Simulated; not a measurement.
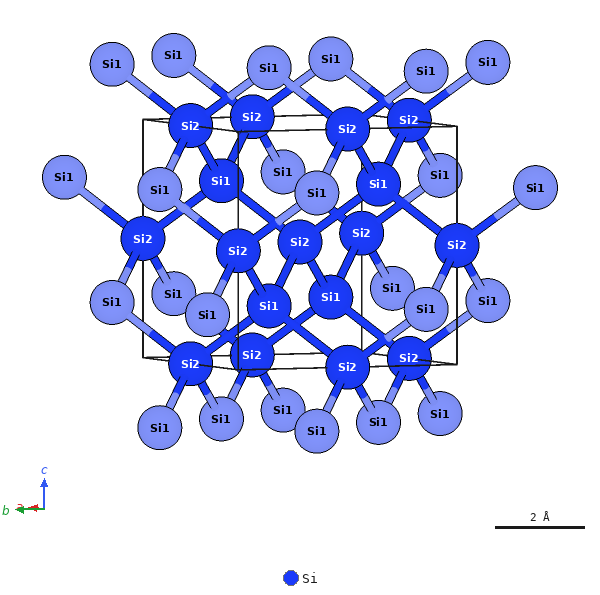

The input geometry (ball-and-stick view of the cell 4 times as large as that of the calculation, set on its symmetry axes, seen at an oblique angle; neighbours outside the cell are drawn fainter; atoms are numbered from 1 in the order of the input).

Si: geometry relaxation (part 1 of 2)

- system: Si (Fd-3m, 2 atoms in the cell)
- method: DFT, LDA, plane waves, PAW, no spin polarisation

The structure derives from a Materials Project entry. Some settings of this run were made unusual or wrong on purpose. Figures and captions count atoms from 1; the log counts them from 0 in places.

## Input
```yaml
crystal:
  lattice:
    - [0.0, 2.7009711365, 2.7009711365]
    - [2.7009711365, 0.0, 2.7009711365]
    - [2.7009711365, 2.7009711365, 0.0]
  atoms:
    - { symbol: Si, position: [0.75, 0.75, 0.75] }
    - { symbol: Si, position: [0.5, 0.5, 0.5] }
basis:
  ecutwfc: 420
kpoints:
  mp_grid: { grid: [12, 12, 12] }
hamiltonian:
  xc: lda
scf:
  occupations: { method: gaussian, width: 0.02 }
  mixing: { algorithm: anderson, beta: 0.005, ndim: 1 }
  max_iter: 50
output:
  forces: true
  eigenvalues: true
  stress: true
relax:
  adjacent_minimum: "off"
  f_tol: 0.005
  max_steps: 80
  cell: { stress_tol: 0.05 }
```

Machine: 4 threads of Arm Neoverse V1, 24 GiB of memory available, shared host.

Command:
```bash
dft run input.yaml --threads 4 --pin off --max-ram 10240MiB --backend cpu --events-out ev --progress --plain --runs-dir out
```

## Output
```
The last accepted step is kept in [file] (removed where the run ends without a failure and the disk answers)
Engine: dft, aarch64-unknown-linux-gnu
Pseudopotentials: kind: paw
Pseudopotential: Si, paw, valence charge 4, recommended cutoff 420 eV (normal), Si.paw
Functional definition: SPW92
  exchange = slater_x
  correlation = pw_c
Crystal: 2 atoms, lattice volume = 39.408 Å³
Basis set: ecut = 420 eV, 749 PW (Γ)
Bands: 8, of which v1, the nominal top of the filled ones, is band 4 counted from 1 (3 counted from 0)
Symmetry: 48 space group operations
Space group: Fd-3m (ITA 227), of the structure as read, at distance tolerance 3.4e-5 Å
k-points: 72 of 1728
Non-local potential: Si, projectors of the file, l = 0: 2, l = 1: 2, l = 2: 2
PAW form: soft (Blöchl's): semilocal exchange-correlation on the pseudo side does not see the compensation charge
PAW frozen core: Si, regenerated for the run's functional, and the local potential with it (the file was generated under x = pbe(κ = 0.804, μ = 0.2195149727645171), c = pbe(β = 0.06672455060314922))
PAW one-centre angular grid: Si, 110 points (default); XC on 64 Gauss nodes
Initial density: superposition of atomic densities (neutral atoms: chi_scale 0, normalization atom), corrected by the library's trained network
Initial wavefunctions: pseudopotential atomic-orbital guess
Functional: x = slater, c = lda
SCF iter   1: F=—  HF=-1217.297307 eV  |F-HF|=—  |Δ(HF+E_count)|=         —  Δρ=4.22e-3  dr2=4.14e-3  ethr=1.77e-3  ⟨swp⟩=6.2  Hψ=5261  notcnv=0
preconditioner: auto → Resta (q_TF=auto, 2.092 Å⁻¹)  ε∞=4.1  [insulator: Δε(μ)=0.453 eV  Ē_g=9.483 eV  σ=0.020 eV  W_gap=1.00  n_scr=8 (ndim 1)  ℏωp=16.7 eV  f_vac=0.000  D(μ)=0.00/eV (n_scr^D=0)  ε∞_Penn≈4.1]
SCF iter   2: F=—  HF=-1217.297585 eV  |F-HF|=—  |Δ(HF+E_count)|=   2.78e-4  Δρ=4.16e-3  dr2=4.05e-3  ethr=5.18e-5  ⟨swp⟩=1.2  Hψ=1187  notcnv=0
SCF iter   3: F=—  HF=-1217.297584 eV  |F-HF|=—  |Δ(HF+E_count)|=   1.49e-6  Δρ=4.13e-3  dr2=4.00e-3  ethr=5.06e-5  ⟨swp⟩=1.0  Hψ=576  notcnv=0
SCF iter   4: F=—  HF=-1217.297574 eV  |F-HF|=—  |Δ(HF+E_count)|=   9.53e-6  Δρ=4.11e-3  dr2=3.96e-3  ethr=5.00e-5  ⟨swp⟩=1.0  Hψ=576  notcnv=0
SCF iter   5: F=—  HF=-1217.297564 eV  |F-HF|=—  |Δ(HF+E_count)|=   1.03e-5  Δρ=4.10e-3  dr2=3.93e-3  ethr=4.96e-5  ⟨swp⟩=1.0  Hψ=576  notcnv=0
SCF iter   6: F=—  HF=-1217.297554 eV  |F-HF|=—  |Δ(HF+E_count)|=   9.87e-6  Δρ=4.08e-3  dr2=3.90e-3  ethr=4.91e-5  ⟨swp⟩=1.0  Hψ=576  notcnv=0
SCF iter   7: F=—  HF=-1217.297544 eV  |F-HF|=—  |Δ(HF+E_count)|=   1.02e-5  Δρ=4.06e-3  dr2=3.86e-3  ethr=4.87e-5  ⟨swp⟩=1.0  Hψ=576  notcnv=0
SCF iter   8: F=—  HF=-1217.297534 eV  |F-HF|=—  |Δ(HF+E_count)|=   9.97e-6  Δρ=4.04e-3  dr2=3.83e-3  ethr=4.83e-5  ⟨swp⟩=1.0  Hψ=576  notcnv=0
SCF iter   9: F=—  HF=-1217.297524 eV  |F-HF|=—  |Δ(HF+E_count)|=   1.01e-5  Δρ=4.02e-3  dr2=3.79e-3  ethr=4.78e-5  ⟨swp⟩=1.0  Hψ=576  notcnv=0
SCF iter  10: F=—  HF=-1217.297514 eV  |F-HF|=—  |Δ(HF+E_count)|=   9.72e-6  Δρ=4.01e-3  dr2=3.76e-3  ethr=4.74e-5  ⟨swp⟩=1.0  Hψ=576  notcnv=0
SCF iter  11: F=—  HF=-1217.297505 eV  |F-HF|=—  |Δ(HF+E_count)|=   9.48e-6  Δρ=3.99e-3  dr2=3.73e-3  ethr=4.70e-5  ⟨swp⟩=1.0  Hψ=576  notcnv=0
SCF iter  12: F=—  HF=-1217.297496 eV  |F-HF|=—  |Δ(HF+E_count)|=   9.06e-6  Δρ=3.97e-3  dr2=3.70e-3  ethr=4.66e-5  ⟨swp⟩=1.0  Hψ=576  notcnv=0
SCF iter  13: F=—  HF=-1217.297486 eV  |F-HF|=—  |Δ(HF+E_count)|=   9.49e-6  Δρ=3.95e-3  dr2=3.66e-3  ethr=4.62e-5  ⟨swp⟩=1.0  Hψ=576  notcnv=0
SCF iter  14: F=—  HF=-1217.297476 eV  |F-HF|=—  |Δ(HF+E_count)|=   9.75e-6  Δρ=3.94e-3  dr2=3.63e-3  ethr=4.58e-5  ⟨swp⟩=1.0  Hψ=576  notcnv=0
SCF iter  15: F=—  HF=-1217.297467 eV  |F-HF|=—  |Δ(HF+E_count)|=   9.04e-6  Δρ=3.92e-3  dr2=3.60e-3  ethr=4.54e-5  ⟨swp⟩=1.0  Hψ=576  notcnv=0
SCF iter  16: F=—  HF=-1217.297458 eV  |F-HF|=—  |Δ(HF+E_count)|=   9.34e-6  Δρ=3.90e-3  dr2=3.57e-3  ethr=4.50e-5  ⟨swp⟩=1.0  Hψ=576  notcnv=0
SCF iter  17: F=—  HF=-1217.297449 eV  |F-HF|=—  |Δ(HF+E_count)|=   9.21e-6  Δρ=3.88e-3  dr2=3.54e-3  ethr=4.46e-5  ⟨swp⟩=1.0  Hψ=576  notcnv=0
SCF iter  18: F=—  HF=-1217.297440 eV  |F-HF|=—  |Δ(HF+E_count)|=   9.07e-6  Δρ=3.87e-3  dr2=3.51e-3  ethr=4.42e-5  ⟨swp⟩=1.0  Hψ=576  notcnv=0
SCF iter  19: F=—  HF=-1217.297431 eV  |F-HF|=—  |Δ(HF+E_count)|=   9.02e-6  Δρ=3.85e-3  dr2=3.48e-3  ethr=4.38e-5  ⟨swp⟩=1.0  Hψ=576  notcnv=0
SCF iter  20: F=—  HF=-1217.297422 eV  |F-HF|=—  |Δ(HF+E_count)|=   8.84e-6  Δρ=3.83e-3  dr2=3.45e-3  ethr=4.35e-5  ⟨swp⟩=1.0  Hψ=576  notcnv=0
SCF iter  21: F=—  HF=-1217.297413 eV  |F-HF|=—  |Δ(HF+E_count)|=   8.69e-6  Δρ=3.82e-3  dr2=3.42e-3  ethr=4.31e-5  ⟨swp⟩=1.0  Hψ=576  notcnv=0
SCF iter  22: F=—  HF=-1217.297405 eV  |F-HF|=—  |Δ(HF+E_count)|=   8.37e-6  Δρ=3.80e-3  dr2=3.39e-3  ethr=4.27e-5  ⟨swp⟩=1.0  Hψ=576  notcnv=0
SCF iter  23: F=—  HF=-1217.297396 eV  |F-HF|=—  |Δ(HF+E_count)|=   8.54e-6  Δρ=3.78e-3  dr2=3.36e-3  ethr=4.23e-5  ⟨swp⟩=1.0  Hψ=576  notcnv=0
SCF iter  24: F=—  HF=-1217.297388 eV  |F-HF|=—  |Δ(HF+E_count)|=   8.47e-6  Δρ=3.77e-3  dr2=3.33e-3  ethr=4.20e-5  ⟨swp⟩=1.0  Hψ=576  notcnv=0
SCF iter  25: F=—  HF=-1217.297379 eV  |F-HF|=—  |Δ(HF+E_count)|=   8.62e-6  Δρ=3.75e-3  dr2=3.30e-3  ethr=4.16e-5  ⟨swp⟩=1.0  Hψ=576  notcnv=0
SCF iter  26: F=—  HF=-1217.297372 eV  |F-HF|=—  |Δ(HF+E_count)|=   7.49e-6  Δρ=3.73e-3  dr2=3.27e-3  ethr=4.12e-5  ⟨swp⟩=1.0  Hψ=576  notcnv=0
SCF iter  27: F=—  HF=-1217.297363 eV  |F-HF|=—  |Δ(HF+E_count)|=   8.34e-6  Δρ=3.72e-3  dr2=3.24e-3  ethr=4.09e-5  ⟨swp⟩=1.0  Hψ=576  notcnv=0
SCF iter  28: F=—  HF=-1217.297355 eV  |F-HF|=—  |Δ(HF+E_count)|=   7.99e-6  Δρ=3.70e-3  dr2=3.21e-3  ethr=4.05e-5  ⟨swp⟩=1.0  Hψ=576  notcnv=0
SCF iter  29: F=—  HF=-1217.297347 eV  |F-HF|=—  |Δ(HF+E_count)|=   8.12e-6  Δρ=3.68e-3  dr2=3.19e-3  ethr=4.02e-5  ⟨swp⟩=1.0  Hψ=576  notcnv=0
SCF iter  30: F=—  HF=-1217.297339 eV  |F-HF|=—  |Δ(HF+E_count)|=   8.13e-6  Δρ=3.67e-3  dr2=3.16e-3  ethr=3.98e-5  ⟨swp⟩=1.0  Hψ=576  notcnv=0
SCF iter  31: F=—  HF=-1217.297344 eV  |F-HF|=—  |Δ(HF+E_count)|=   5.05e-6  Δρ=3.65e-3  dr2=3.13e-3  ethr=1.25e-5  ⟨swp⟩=1.0  Hψ=1440  notcnv=0
Mixer restart at iter 31: flushing history
iteration 31: the SCF's residuals had fallen too slowly under its mixing. It goes on by minimising its free energy, and can end on another state than longer mixing would; under `scf.algorithm: density_mixing` no SCF does so, but by `scf.convergence.dm_fallback`
SCF iter  32: F=—  HF=-1217.296582 eV  |F-HF|=—  |Δ(HF+E_count)|=   7.62e-4  Δρ=2.63e-4  dr2=3.49e-5  ethr=1.25e-5  ⟨swp⟩=2.5  Hψ=6997  notcnv=0
SCF iter  33: F=—  HF=-1217.296563 eV  |F-HF|=—  |Δ(HF+E_count)|=   1.90e-5  Δρ=2.47e-5  dr2=1.77e-7  ethr=4.36e-7  ⟨swp⟩=2.0  Hψ=3034  notcnv=0
SCF iter  34: F=-1217.296563 eV  HF=-1217.296563 eV  |F-HF|=2.14e-11  |Δ(HF+E_count)|=   4.97e-8  Δρ=8.83e-7  dr2=1.60e-10  ethr=1.25e-9  ⟨swp⟩=2.8  Hψ=1954  notcnv=0
SCF iter  35: F=-1217.296563 eV  HF=-1217.296563 eV  |F-HF|=2.21e-11  |Δ(HF+E_count)|=  2.05e-11  Δρ=8.85e-7  dr2=1.60e-10  ethr=2.00e-12  ⟨swp⟩=1.1  Hψ=2016  notcnv=0
SCF 1 converged in 35 iterations: F = -1217.296563 eV  dr2 = 1.60e-10
  greatest PAW one-centre occupation: 0.641 electrons in one spin orbital (limit 2), on the Si atom at site 1 (counted from 0), in its partial waves of l = 0
relax step   1: F+E_penalty+E_count = -1217.29656280 eV  Δ(F+E_penalty+E_count) = +0.000e0 eV  max|allowed force component| = 1.503e-17 eV/Å  Δτ_max = 0.0000 Å  P = +0.003 GPa  Ω = 39.408 Å³  (35 SCF iters, dr2 threshold 1.00e-7 eV, accepted)
Initial density: handed on by an earlier stage of this run
Initial wavefunctions: pseudopotential atomic-orbital guess (no wavefunctions were taken with the density)
iter 1 solved again at ethr=9.53e-8 eV; its pass at ethr=3.10e-3 eV (dr2=7.62e-6 eV) is discarded
```

Cost: the run behind this (2 atoms in its input) took 3.3 s of wall time on 4 threads of Arm Neoverse V1. The machine was shared, and the program was a development build.
